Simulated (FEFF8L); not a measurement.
# EXAFS of YOs₂ at the Os L₃ edge

YOs₂ in the hexagonal space group P6₃/mmc, a = 5.278 Å and c = 8.931 Å. The EXAFS of one Os site was computed with FEFF from the structure: scattering paths within 5.6 Å, amplitude factor 0.9. Left: the oscillations, weighted by k². Right: the size of their Fourier transform over k from 3 to 14.5 1/Å. Ticks at the foot mark the neighbours' distances.

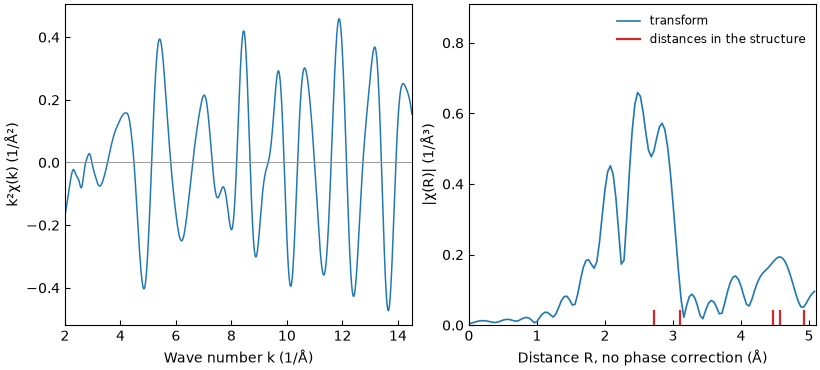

The nearest neighbours are six Os at 2.73 Å, six Y at 3.10 Å, two Os at 4.47 Å and 12 Os at 4.58 Å. The transform's peaks needn't stand at these distances: no phase correction is made, shells interfere, scattering over several neighbours adds peaks of its own, and a heavy neighbour alone can give two peaks. The crystal has two inequivalent Os sites, over which a measurement averages. The highest peak lies at 2.49 Å. Thermal motion is put in for 300 K by a Debye model, whose Debye temperature of 210 K is assumed. One Debye temperature serves for all pairs, so stiff bonds are damped too much and soft ones too little. The cell comes from a calculation, not from diffraction.

Cost of the run (FEFF8L, EXAFS paths, YOs2, core hole full): 11 s of wall time on 1 thread of Intel Xeon 6975P-C (Granite Rapids), shared host.
